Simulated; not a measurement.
# Phonons of NaH under compression and expansion

NaH in the cubic space group Fm3̄m, with a = 4.791 Å. Phonons computed with PBEsol in the unnamed code at this volume V and at 0.97 and 1.03 V.

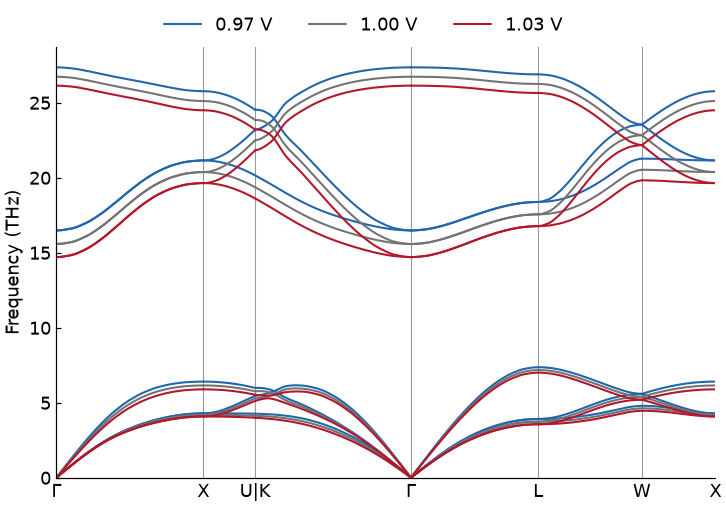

From 97 to 103 % of the volume the highest frequency goes from 27.36 THz to 26.14 THz. Every branch softens as the crystal expands.

Measured cost of this study's runs, whether or not they are used above (unnamed code, PBEsol, NaH, 2 atoms, cutoff 420 eV), all on 4 threads of Arm Neoverse V1, shared host:

| run | k-mesh | q-mesh | runs | wall time |
| --- | --- | --- | --- | --- |
| SCF | 6×6×6 | – | 1 | 0.3 s |
| cell relaxation | 8×8×8 | – | 2 | 0.64 to 1.1 s each |
| DFPT phonons and Raman tensors | 8×8×8 | – | 1 | 33 s |
| DFPT phonons | 8×8×8 | 4×4×4 | 3 | 22 to 26 s each |
| SCF | 8×8×8 | – | 2 | 0.35 s each |
